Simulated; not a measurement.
# Ba₂NiWO₆: crystal structure

Ba₂NiWO₆ in the cubic space group Fm3̄m, a = 8.072 Å. This is the relaxed structure, by r²SCAN.

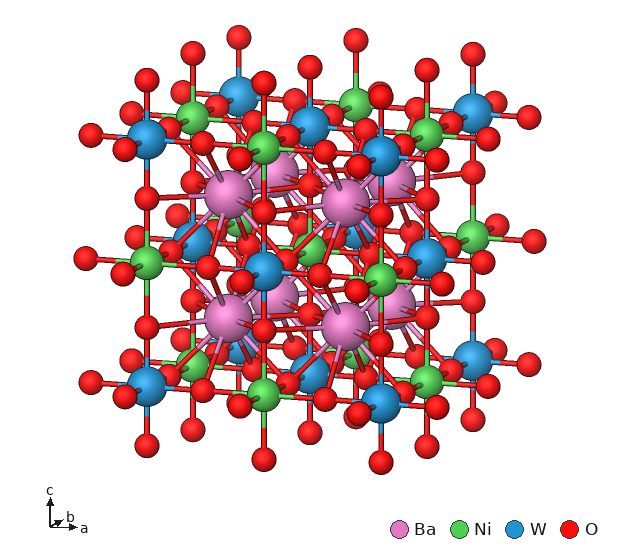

Atoms beyond the cell are drawn where they complete the neighbours of those inside.

**By how many O atoms is Ba surrounded, and in which shape?** Twelve O, at the corners of a cuboctahedron, 2.86 Å away.

**How many O atoms surround each Ni, and how are they arranged?** Six O, at the corners of a regular octahedron, 2.11 Å away.

**How many O atoms surround each W, and how are they arranged?** Six O, at the corners of a regular octahedron, 1.93 Å away.

**And seen from O: to which atoms is it bound?** To four Ba, one Ni and one W.

The run (cell relaxation, r2SCAN, spin-polarised, Ba2NiWO6, 10 atoms, k-mesh 6×6×6, cutoff 500 eV) took 41 s on 4 threads of Arm Neoverse V2, shared host.
